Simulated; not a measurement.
**Geometry relaxation of SiO$_{2}$ (part 1 of 2)**

The run: geometry relaxation of SiO$_{2}$ (P2₁, 12 atoms in the cell). Method and program: DFT, r2SCAN, plane-wave PAW, default files, scalar-relativistic, no spin polarisation.

The structure derives from a Materials Project entry. It belongs to a series of runs on one base structure; here: functional r2SCAN, ions relaxed at fixed cell. Figures and captions count atoms from 1; the log counts them from 0 in places.

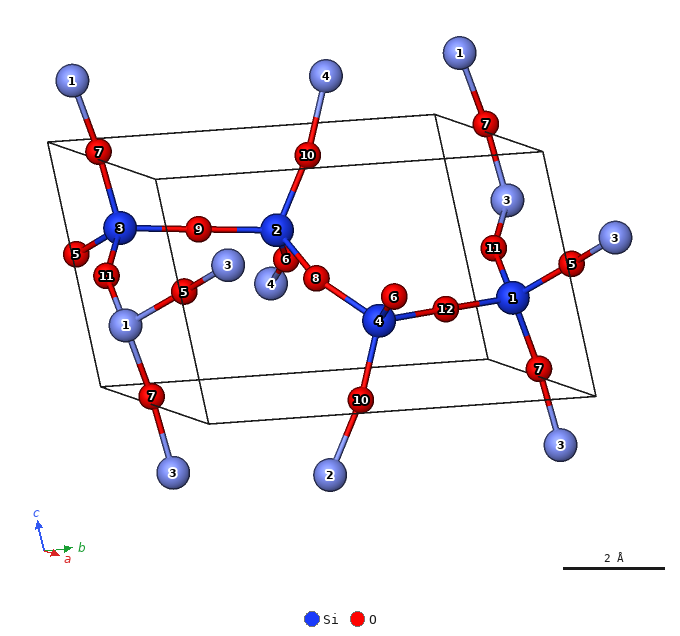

**Figure 1.** The starting structure (ball-and-stick view of the cell of the calculation, seen slightly off an axis; neighbours outside the cell are drawn fainter; atoms are numbered from 1 in the order of the input). Near neighbours in the crystal (not all of them lie inside the picture): Si has 4 O at 1.61 to 1.62 Å; O has 2 Si at 1.61 to 1.62 Å.

The input
```yaml
crystal:
  lattice:
    - [5.186797, 0.0, 0.0]
    - [0.0, 8.464716, 0.0]
    - [-2.551056, 0.0, 4.561638]
  atoms:
    - { symbol: Si, position: [0.622418, 0.93879, 0.352393] }
    - { symbol: Si, position: [0.377582, 0.43879, 0.647607] }
    - { symbol: Si, position: [0.289101, 0.06358, 0.685681] }
    - { symbol: Si, position: [0.710899, 0.56358, 0.314319] }
    - { symbol: O, position: [0.938629, 0.026641, 0.529064] }
    - { symbol: O, position: [0.061371, 0.526641, 0.470936] }
    - { symbol: O, position: [0.440817, 0.012241, 0.026405] }
    - { symbol: O, position: [0.563709, 0.465108, 0.476241] }
    - { symbol: O, position: [0.333517, 0.251141, 0.665983] }
    - { symbol: O, position: [0.559183, 0.512241, 0.973595] }
    - { symbol: O, position: [0.436291, 0.965108, 0.523759] }
    - { symbol: O, position: [0.666483, 0.751141, 0.334017] }
kpoints:
  mp_grid: { grid: [6, 3, 6] }
scf:
  occupations: { method: fermi_dirac, width: 0.01 }
hamiltonian:
  xc: r2scan
  pseudopotentials: { kind: paw }
output:
  forces: true
  stress: true
  populations: true
  efg: { quadrupole_moments_barn: { O: -0.02558 }, contact_densities: true }
  write_density: true
  write_potential: true
  elf: true
  volumetric_format: npy
relax:
  f_tol: 0.02
  max_steps: 60
```

Machine: 1 thread of Arm Neoverse V2, 128 GiB of memory available, shared host.

Command:
```bash
dft run input.yaml --threads 1 --pin off --max-ram 3072MiB --backend cpu --events-out ev --progress --plain --runs-dir out
```

What the program printed
```
Warning: output.stress: scf.convergence.dr2_threshold = 1e-7 eV (the SCF's general default) is looser than the 1.2e-9 eV advised for a printed stress (1e-10 eV for each atom of the cell: 12). What an SCF threshold leaves in a stress goes as its square root, and in the free energy as the threshold itself, and one threshold admits the most on a small cell: of the crystals measured, under no hybrid functional and no lock of the moments, on runs that ended without the residual-converged pass, on stresses that held no estimate of that error, the worst erred by over 100 MPa in a component at 1e-7 eV an atom and by under 5 at 1e-10. Every solve of this run answers to scf.convergence.dr2_threshold, and the tensor of one is reported: a single SCF on the reported geometry and on this run's grids (its basis.xc_grid and basis.ecutrho_ratio typed), with scf.convergence.dr2_threshold at 1.2e-9 eV or tighter, prints it and tightens no other solve. Else set scf.convergence.dr2_threshold to 1.2e-9 eV or tighter. The threshold is an SCF's pass mark: one that does not reach it within its budget of iterations ends unconverged, or closes short of it on a stop that the run arms, and scf.convergence.dr2_threshold's page says what that costs each kind of run
Engine: dft, aarch64-unknown-linux-gnu
Pseudopotentials: kind: paw
Pseudopotential: Si, paw, valence charge 4, recommended cutoff 500 eV (meta_gga), Si.paw
Pseudopotential: O, paw, valence charge 6, recommended cutoff 500 eV (meta_gga), O.paw
Functional definition: r2SCAN
  parameter k0 = 0.174
  parameter k1 = 0.065
  parameter a1 = 4.9479
  exchange = r2scan_x(k0 = k0, k1 = k1, a1 = a1)
  correlation = r2scan_c
Crystal: 12 atoms, lattice volume = 200.278 Å³
Basis set: ecut = 500 eV, 5121 PW (Γ), exchange–correlation on 160×256×160 points (64 copies of the dense FFT grid, shifted against one another)
Bands: 44, of which v1, the nominal top of the filled ones, is band 32 counted from 1 (31 counted from 0)
Symmetry: 2 space group operations
Space group: P21 (ITA 4), of the structure as read, at distance tolerance 5.9e-5 Å
k-points: 40 of 108 (time reversal used)
Non-local potential: Si, projectors of the file, l = 0: 2, l = 1: 2, l = 2: 2
Non-local potential: O, projectors of the file, l = 0: 2, l = 1: 2, l = 2: 1
PAW form: soft (Blöchl's): semilocal exchange-correlation on the pseudo side does not see the compensation charge
PAW frozen core: Si, regenerated for the run's functional (the file was generated under x = pbe(κ = 0.804, μ = 0.2195149727645171), c = pbe(β = 0.06672455060314922))
PAW frozen core: O, regenerated for the run's functional (the file was generated under x = pbe(κ = 0.804, μ = 0.2195149727645171), c = pbe(β = 0.06672455060314922))
PAW one-centre angular grid: Si, 302 points (default); XC on 160 Gauss nodes
PAW one-centre angular grid: O, 302 points (default); XC on 160 Gauss nodes
Initial density: superposition of atomic densities (neutral atoms: chi_scale 0, normalization atom), corrected by the library's trained network
Initial wavefunctions: pseudopotential atomic-orbital guess
Functional: x = r2scan, c = r2scan; τ floored in thin density (d = 2e-4 eV/Å³)
SCF iter   1: F=—  HF=-7119.796186 eV  |F-HF|=—  |Δ(HF+E_count)|=         —  Δρ=6.14e-3  dr2=7.33e-2  dr2_τ=1.00e0  ethr=1.77e-3  ⟨swp⟩=7.8  Hψ=9390  notcnv=0  defer=27
preconditioner: auto → Resta (q_TF=auto, 2.256 Å⁻¹)  ε∞=2.4  [insulator: Δε(μ)=6.060 eV  Ē_g=17.550 eV  σ=0.010 eV  W_gap=1.00  n_scr=36 (ndim 8)  ℏωp=21.0 eV  f_vac=0.308  D(μ)=0.00/eV (n_scr^D=0)  ε∞_Penn≈2.4]
SCF iter   2: F=—  HF=-7120.119199 eV  |F-HF|=—  |Δ(HF+E_count)|=   3.23e-1  Δρ=4.01e-3  dr2=1.96e-2  dr2_τ=1.78e-3  ethr=1.14e-4  ⟨swp⟩=3.3  Hψ=3855  notcnv=0  defer=244
SCF iter   3: F=—  HF=-7120.117083 eV  |F-HF|=—  |Δ(HF+E_count)|=   2.12e-3  Δρ=5.50e-4  dr2=6.02e-4  dr2_τ=2.12e-4  ethr=3.06e-5  ⟨swp⟩=2.1  Hψ=2719  notcnv=0  defer=244
SCF iter   4: F=—  HF=-7120.117132 eV  |F-HF|=—  |Δ(HF+E_count)|=   4.92e-5  Δρ=1.78e-4  dr2=3.63e-5  dr2_τ=3.66e-6  ethr=9.41e-7  ⟨swp⟩=2.1  Hψ=3005  notcnv=0  defer=244
SCF iter   5: F=—  HF=-7120.117146 eV  |F-HF|=—  |Δ(HF+E_count)|=   1.35e-5  Δρ=7.87e-5  dr2=1.08e-5  dr2_τ=8.65e-7  ethr=5.68e-8  ⟨swp⟩=2.0  Hψ=2873  notcnv=0  defer=244
SCF iter   6: F=-7120.117147 eV  HF=-7120.117147 eV  |F-HF|=3.17e-7  |Δ(HF+E_count)|=   1.35e-6  Δρ=3.82e-5  dr2=2.98e-6  dr2_τ=6.59e-8  ethr=1.56e-8  ⟨swp⟩=10.8  Hψ=12895  notcnv=0
SCF 1 converged in 6 iterations: F = -7120.117147 eV  dr2 = 2.98e-6
  greatest PAW one-centre occupation: 0.867 electrons in one spin orbital (limit 2), on the O atom at site 10 (counted from 0), in its partial waves of l = 0
relax step   1: F+E_penalty+E_count = -7120.11714683 eV  Δ(F+E_penalty+E_count) = +0.000e0 eV  max|allowed force component| = 1.468e-1 eV/Å  Δτ_max = 0.0000 Å  (6 SCF iters, dr2 threshold 1.00e-5 eV, accepted)
Initial density: handed on by an earlier stage of this run
Initial wavefunctions: those handed on with the density
iter 1 solved again at ethr=4.26e-6 eV; its pass at ethr=3.10e-3 eV (dr2=2.73e-3 eV) is discarded
SCF iter   1: F=—  HF=-7120.119461 eV  |F-HF|=—  |Δ(HF+E_count)|=         —  Δρ=1.57e-3  dr2=2.86e-3  dr2_τ=3.93e-2  ethr=4.26e-6  ⟨swp⟩=2.7  Hψ=6227  notcnv=0  defer=238
preconditioner: auto → Resta (q_TF=auto, 2.256 Å⁻¹)  ε∞=2.4  [insulator: Δε(μ)=6.014 eV  Ē_g=17.483 eV  σ=0.010 eV  W_gap=1.00  n_scr=36 (ndim 8)  ℏωp=21.0 eV  f_vac=0.312  D(μ)=0.00/eV (n_scr^D=0)  ε∞_Penn≈2.4]
SCF iter   2: F=—  HF=-7120.121693 eV  |F-HF|=—  |Δ(HF+E_count)|=   2.23e-3  Δρ=8.94e-4  dr2=9.57e-4  dr2_τ=6.46e-5  ethr=4.26e-6  ⟨swp⟩=2.7  Hψ=3073  notcnv=0  defer=238
SCF iter   3: F=—  HF=-7120.121649 eV  |F-HF|=—  |Δ(HF+E_count)|=   4.47e-5  Δρ=2.49e-4  dr2=7.42e-5  dr2_τ=1.41e-5  ethr=1.49e-6  ⟨swp⟩=2.0  Hψ=2831  notcnv=0  defer=238
SCF iter   4: F=—  HF=-7120.121644 eV  |F-HF|=—  |Δ(HF+E_count)|=   5.16e-6  Δρ=9.78e-5  dr2=9.04e-6  dr2_τ=8.26e-7  ethr=1.16e-7  ⟨swp⟩=2.0  Hψ=2492  notcnv=0  defer=238
SCF iter   5: F=—  HF=-7120.121649 eV  |F-HF|=—  |Δ(HF+E_count)|=   5.59e-6  Δρ=6.88e-5  dr2=6.90e-6  dr2_τ=7.62e-7  ethr=2.11e-9  ⟨swp⟩=11.1  Hψ=15407  notcnv=0
SCF iter   6: F=-7120.121648 eV  HF=-7120.121648 eV  |F-HF|=4.02e-7  |Δ(HF+E_count)|=   7.78e-7  Δρ=2.18e-5  dr2=6.89e-7  dr2_τ=1.96e-8  ethr=2.11e-9  ⟨swp⟩=8.6  Hψ=12609  notcnv=0
SCF 2 converged in 6 iterations: F = -7120.121648 eV  dr2 = 6.89e-7
relax step   2: F+E_penalty+E_count = -7120.12164800 eV  Δ(F+E_penalty+E_count) = -4.501e-3 eV  max|allowed force component| = 1.427e-1 eV/Å  Δτ_max = 0.0128 Å  (6 SCF iters, dr2 threshold 1.35e-6 eV, accepted)
SCF iter   1: F=—  HF=-7120.046677 eV  |F-HF|=—  |Δ(HF+E_count)|=         —  Δρ=7.68e-3  dr2=7.54e-2  dr2_τ=1.03e0  ethr=1.11e-3  ⟨swp⟩=4.6  Hψ=4885  notcnv=0  defer=241
preconditioner: auto → Resta (q_TF=auto, 2.256 Å⁻¹)  ε∞=2.4  [insulator: Δε(μ)=6.032 eV  Ē_g=17.535 eV  σ=0.010 eV  W_gap=1.00  n_scr=36 (ndim 8)  ℏωp=21.0 eV  f_vac=0.315  D(μ)=0.00/eV (n_scr^D=0)  ε∞_Penn≈2.4]
SCF iter   2: F=—  HF=-7120.132240 eV  |F-HF|=—  |Δ(HF+E_count)|=   8.56e-2  Δρ=4.20e-3  dr2=2.21e-2  dr2_τ=1.66e-3  ethr=1.18e-4  ⟨swp⟩=3.0  Hψ=3808  notcnv=0  defer=237
SCF iter   3: F=—  HF=-7120.130784 eV  |F-HF|=—  |Δ(HF+E_count)|=   1.46e-3  Δρ=2.04e-3  dr2=4.96e-3  dr2_τ=9.57e-4  ethr=3.45e-5  ⟨swp⟩=3.0  Hψ=3137  notcnv=0  defer=237
SCF iter   4: F=—  HF=-7120.129765 eV  |F-HF|=—  |Δ(HF+E_count)|=   1.02e-3  Δρ=5.76e-4  dr2=2.97e-4  dr2_τ=2.62e-5  ethr=7.74e-6  ⟨swp⟩=2.3  Hψ=2823  notcnv=0  defer=237
SCF iter   5: F=—  HF=-7120.129889 eV  |F-HF|=—  |Δ(HF+E_count)|=   1.23e-4  Δρ=1.44e-4  dr2=3.03e-5  dr2_τ=4.66e-6  ethr=4.64e-7  ⟨swp⟩=2.0  Hψ=2922  notcnv=0  defer=237
SCF iter   6: F=—  HF=-7120.129888 eV  |F-HF|=—  |Δ(HF+E_count)|=   7.39e-7  Δρ=6.71e-5  dr2=5.32e-6  dr2_τ=5.92e-7  ethr=4.73e-8  ⟨swp⟩=2.0  Hψ=2623  notcnv=0  defer=237
SCF iter   7: F=-7120.129888 eV  HF=-7120.129887 eV  |F-HF|=5.96e-7  |Δ(HF+E_count)|=   7.07e-7  Δρ=1.59e-5  dr2=4.19e-7  dr2_τ=3.92e-8  ethr=1.99e-9  ⟨swp⟩=11.0  Hψ=12991  notcnv=0
SCF 3 converged in 7 iterations: F = -7120.129888 eV  dr2 = 4.19e-7
  Residual-converged pass: ⟨swp⟩=1.0  Hψ=1920  notcnv=0  max |occ|·‖R‖ = 7.0e-9 eV (tolerance 1.0e-8 eV)  dr2=4.19e-7  dr2_τ=3.92e-8  dr2_onsite=1.31e-8  max |Δocc| = 0.0e0
relax step   3: F+E_penalty+E_count = -7120.12988785 eV  Δ(F+E_penalty+E_count) = -8.240e-3 eV  max|allowed force component| = 3.434e-1 eV/Å  Δτ_max = 0.0658 Å  (7 SCF iters, dr2 threshold 1.27e-6 eV, accepted)
SCF iter   1: F=—  HF=-7120.136391 eV  |F-HF|=—  |Δ(HF+E_count)|=         —  Δρ=2.54e-3  dr2=9.54e-3  dr2_τ=9.43e-2  ethr=8.44e-5  ⟨swp⟩=4.2  Hψ=4401  notcnv=0  defer=243
preconditioner: auto → Resta (q_TF=auto, 2.256 Å⁻¹)  ε∞=2.4  [insulator: Δε(μ)=6.050 eV  Ē_g=17.567 eV  σ=0.010 eV  W_gap=1.00  n_scr=36 (ndim 8)  ℏωp=21.0 eV  f_vac=0.316  D(μ)=0.00/eV (n_scr^D=0)  ε∞_Penn≈2.4]
SCF iter   2: F=—  HF=-7120.138970 eV  |F-HF|=—  |Δ(HF+E_count)|=   2.58e-3  Δρ=1.38e-3  dr2=2.88e-3  dr2_τ=1.32e-4  ethr=1.49e-5  ⟨swp⟩=3.1  Hψ=3548  notcnv=0  defer=243
SCF iter   3: F=—  HF=-7120.138305 eV  |F-HF|=—  |Δ(HF+E_count)|=   6.65e-4  Δρ=4.63e-4  dr2=2.34e-4  dr2_τ=5.02e-5  ethr=4.49e-6  ⟨swp⟩=2.0  Hψ=2871  notcnv=0  defer=243
SCF iter   4: F=—  HF=-7120.138280 eV  |F-HF|=—  |Δ(HF+E_count)|=   2.51e-5  Δρ=1.74e-4  dr2=2.40e-5  dr2_τ=3.07e-6  ethr=1.56e-7  ⟨swp⟩=10.0  Hψ=14765  notcnv=0
SCF iter   5: F=-7120.138291 eV  HF=-7120.138294 eV  |F-HF|=2.96e-6  |Δ(HF+E_count)|=   1.41e-5  Δρ=5.61e-5  dr2=5.26e-6  dr2_τ=8.45e-7  ethr=3.76e-8  ⟨swp⟩=11.1  Hψ=15528  notcnv=0
SCF 4 converged in 5 iterations: F = -7120.138291 eV  dr2 = 5.26e-6
relax step   4: F+E_penalty+E_count = -7120.13829113 eV  Δ(F+E_penalty+E_count) = -8.403e-3 eV  max|allowed force component| = 9.378e-3 eV/Å  Δτ_max = 0.0217 Å  (5 SCF iters, dr2 threshold 1.00e-4 eV, accepted)
iter 1 solved again at ethr=8.22e-9 eV; its pass at ethr=3.10e-3 eV (dr2=5.26e-6 eV) is discarded
SCF iter   1: F=—  HF=-7120.138294 eV  |F-HF|=—  |Δ(HF+E_count)|=         —  Δρ=5.61e-5  dr2=5.26e-6  dr2_τ=8.45e-7  ethr=8.22e-9  ⟨swp⟩=1.0  Hψ=4483  notcnv=0  defer=243
preconditioner: auto → Resta (q_TF=auto, 2.256 Å⁻¹)  ε∞=2.4  [insulator: Δε(μ)=6.052 eV  Ē_g=17.570 eV  σ=0.010 eV  W_gap=1.00  n_scr=36 (ndim 8)  ℏωp=21.0 eV  f_vac=0.316  D(μ)=0.00/eV (n_scr^D=0)  ε∞_Penn≈2.4]
SCF iter   2: F=—  HF=-7120.138293 eV  |F-HF|=—  |Δ(HF+E_count)|=   1.31e-6  Δρ=1.99e-5  dr2=8.92e-7  dr2_τ=6.93e-8  ethr=8.22e-9  ⟨swp⟩=2.0  Hψ=2360  notcnv=0  defer=243
SCF iter   3: F=—  HF=-7120.138293 eV  |F-HF|=—  |Δ(HF+E_count)|=   7.97e-8  Δρ=7.93e-6  dr2=1.32e-7  dr2_τ=1.91e-8  ethr=1.39e-9  ⟨swp⟩=2.0  Hψ=2460  notcnv=0  defer=243
SCF iter   4: F=-7120.138293 eV  HF=-7120.138293 eV  |F-HF|=2.11e-8  |Δ(HF+E_count)|=   5.98e-8  Δρ=2.93e-6  dr2=1.42e-8  dr2_τ=5.24e-10  ethr=1.56e-10  ⟨swp⟩=9.0  Hψ=10917  notcnv=0
SCF 5 converged in 4 iterations: F = -7120.138293 eV  dr2 = 1.42e-8
relax step   5: F+E_penalty+E_count = -7120.13829278 eV  Δ(F+E_penalty+E_count) = -1.645e-6 eV  max|allowed force component| = 9.161e-3 eV/Å  Δτ_max = 0.0000 Å  (4 SCF iters, accepted)
NSCF: frozen V_eff on 40 k-points
the band table was solved once a step of the walk had ended and its energy, with any forces and stress, was formed, with the checks that follow a solve (10787 applications of the Hamiltonian). They found nothing against the state; the energy, forces and stress were not computed again (output.eigenvalues in the input reference)
iter 1 solved again at ethr=2.21e-11 eV; its pass at ethr=3.10e-3 eV (dr2=1.42e-8 eV) is discarded
SCF iter   1: F=—  HF=-7120.138293 eV  |F-HF|=—  |Δ(HF+E_count)|=         —  Δρ=2.93e-6  dr2=1.42e-8  dr2_τ=5.24e-10  ethr=2.21e-11  ⟨swp⟩=1.0  Hψ=5120  notcnv=0
preconditioner: auto → Resta (q_TF=auto, 2.256 Å⁻¹)  ε∞=2.4  [insulator: Δε(μ)=6.052 eV  Ē_g=17.566 eV  σ=0.010 eV  W_gap=1.00  n_scr=36 (ndim 8)  ℏωp=21.0 eV  f_vac=0.316  D(μ)=0.00/eV (n_scr^D=0)  ε∞_Penn≈2.4]
SCF iter   2: F=-7120.138293 eV  HF=-7120.138293 eV  |F-HF|=1.02e-8  |Δ(HF+E_count)|=   1.23e-8  Δρ=1.67e-6  dr2=5.97e-9  dr2_τ=1.85e-10  ethr=2.21e-11  ⟨swp⟩=7.7  Hψ=9184  notcnv=0
SCF 6 converged in 2 iterations: F = -7120.138293 eV  dr2 = 5.97e-9
```

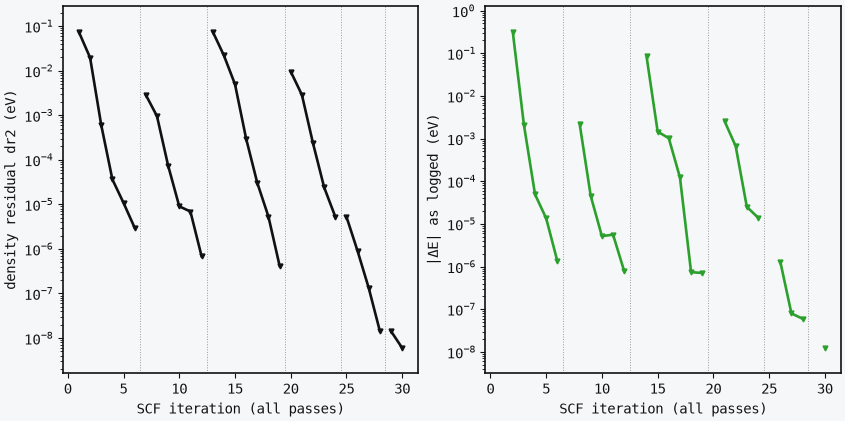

**Figure 2.** Convergence of the self-consistent field: density residual dr2 and size of the energy change against the SCF iteration. Dotted lines part the SCF passes that the log prints in full.

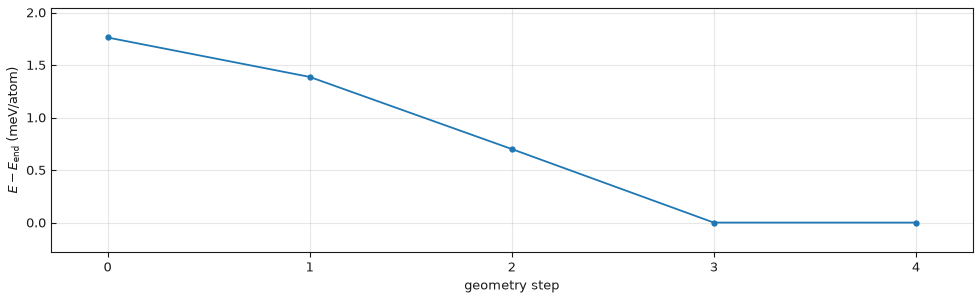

**Figure 3.** Progress of the relaxation, step by step (the first geometry is step 0 here and step 1 in the log).

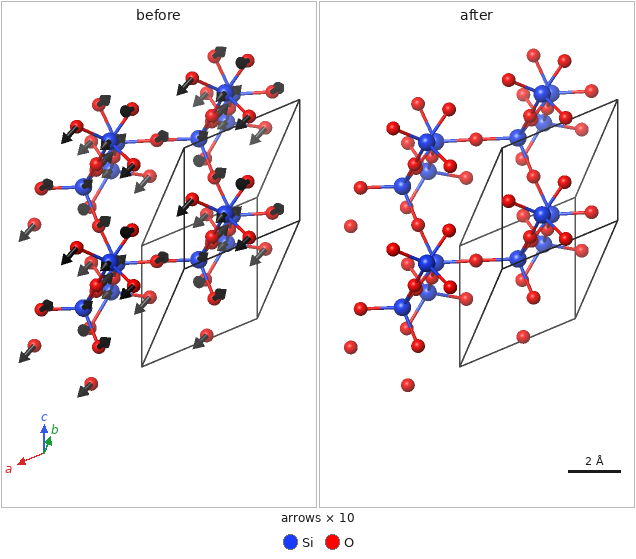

**Figure 4.** Before (left) and after (right) the relaxation, at one scale (ball-and-stick view of the cell of the calculation, repeated 2 × 1 × 2, with bonded neighbours outside it, seen at an oblique angle). The black arrows give the displacements, magnified 10 times. Over 4 geometry steps the energy falls by 1.8 meV per atom. The largest force component goes from 0.15 to 0.0092 eV/Å. The largest moves, 0.100 Å, are those of O8 and O11. Largest moves by element: O 0.100 Å, Si 0.057 Å. The cell doesn't change. Among the contacts that change: Si1–O11 1.621 → 1.611 Å, Si1–O12 1.614 → 1.607 Å. Among the angles that change: Si1–O11–Si3 156.8° → 161.4°, Si1–O5–Si3 162.4° → 166.0°, Si1–O7–Si3 170.2° → 172.2°. The space group stays P2_1 (No. 4). (Atoms are counted from 1 in the order of the input.)

```
NSCF: frozen V_eff on 40 k-points
the band table was solved once a step of the walk had ended and its energy, with any forces and stress, was formed, with the checks that follow a solve (7774 applications of the Hamiltonian). They found nothing against the state; the energy, forces and stress were not computed again (output.eigenvalues in the input reference)
WARN: The input density's exchange-correlation potential varies sharply where the density is thin. Do not read a vacuum level from v_tot or v_xc, or from such a field of the output density. On a cell that repeats whose density bears no net charge and no dipole along the vacuum's axis use v_es (v_loc + v_h of the components); under efield.dipole_correction with no amplitude use v_es + v_field, which holds any external_charges[].barrier, or the levels of the report's work_function block, which leave it out; under a non-zero efield.amplitude the vacuum is tilted and has no level; on a cell that repeats and bears such a dipole with no correction it is tilted too, and efield.dipole_correction with no amplitude gives each side of its ramp a level where efield: is served; in a cell that repeats whose density bears a net charge (total_charge, or a fill off its count) it is curved and has none; of a slab under crystal.periodic whose density bears no net charge use v_es, which has a level on each side, short of where the two are joined; of another it falls or rises all the way out and has none; of a slab beside external_charges read slab_vacuum_level instead, which it has where they leave it neutral. The grid or the basis barely resolves most such structure, and the values can differ between equally converged runs; as a rule a tighter scf.convergence.dr2_threshold does not remove it. Where the density itself ripples (under the LDA too) a higher basis.ecutwfc lessens it. The files hold the spikes' plane waves up to the density's cutoff. Files: v_tot and the like, and their columns of v_z.tsv (output.write_potential); v_xc and the like, and their columns of v_comp_z.tsv (output.write_potential_components); where files of the output density stand in their place, no point of their own thin density is over the threshold below, and this is of outcome.potential() and, of a run that writes arrays (npy), the arrays of these names. Measured: with its Gaussian average of σ = 0.25 Å subtracted twice, the exchange-correlation potential is over 0.1 eV at 306 of the grid points where the equally averaged density (valence and model cores) is under 1e-3 e/Å³, and 3.24 eV at the most among them, at an averaged density of 7.4e-4 e/Å³. See output.write_potential in the manual, Limitations
SCF converged after 2 iterations
Free energy (F): -7120.138293 eV
Harris-Foulkes:  -7120.138293 eV  (|F-HF|=1.02e-8)
Internal energy: -7120.138293 eV  (E = F + TS)
E sigma→0 (E₀):  -7120.138293 eV
Fermi energy:    2.901144 eV
```

The run behind this (12 atoms in its input) took 6.9 min on one thread of Arm Neoverse V2. The machine was shared, and the program was a development build.
